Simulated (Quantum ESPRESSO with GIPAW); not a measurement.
# Chemical-shift anisotropy of ¹⁹F in LaF₃

LaF₃, tetragonal, space group I4/mmm (No. 139). GIPAW with PBE, as programmed for Quantum ESPRESSO, gave the shielding tensors, after the atoms had been relaxed in the given cell. The plot shows what one of the F sites, F(1), would give in a powder that doesn't spin, from the shielding tensor alone; couplings to other nuclei are left out, and 2.2 ppm of broadening is added. No reference line is used, so all values count from the isotropic shift.

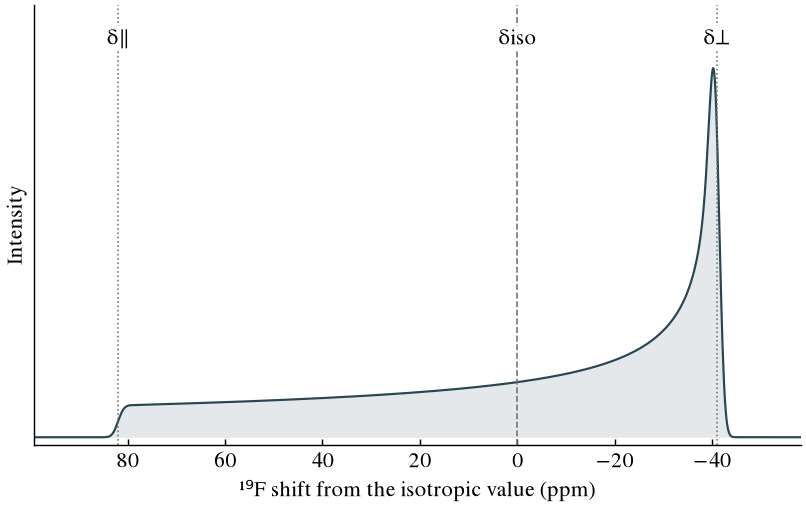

F(1) has four La at 2.67 Å. Two of the three principal shifts coincide, so the pattern has one high edge at δ⊥ = −41.0 ppm, where the field lies across the unique axis, and runs out at δ∥ = 81.9 ppm, where it lies along it. Far more crystallites have the axis across the field than along it, which is why the edge at δ⊥ is the high one. The span is 122.9 ppm. Fast spinning at the magic angle would gather all this into one line at zero, the mean of the three. NMR of LaF₃ has been measured on another structure (P3̄c1). A first run gave the cell a pressure of 11 GPa, so it stands for a compressed form.

Values given without a source come from calculations.

Wall times in the study that this comes from, which may hold more runs than are used here (PBE, LaF3, 4 atoms, k-mesh 6×6×6, cutoff 85 Ry), all on 2 MPI ranks of AMD EPYC 9R45 (Zen 5), shared host:

| program | run | wall time |
| --- | --- | --- |
| Quantum ESPRESSO's pw.x | SCF | 40 s |
| Quantum ESPRESSO's gipaw.x | NMR shieldings | 4.9 min |

Each time is that of one step. Some steps read the files of earlier runs, which need not all be listed here.

[This study's Quantum ESPRESSO runs used a patched development version (8.0dev).]
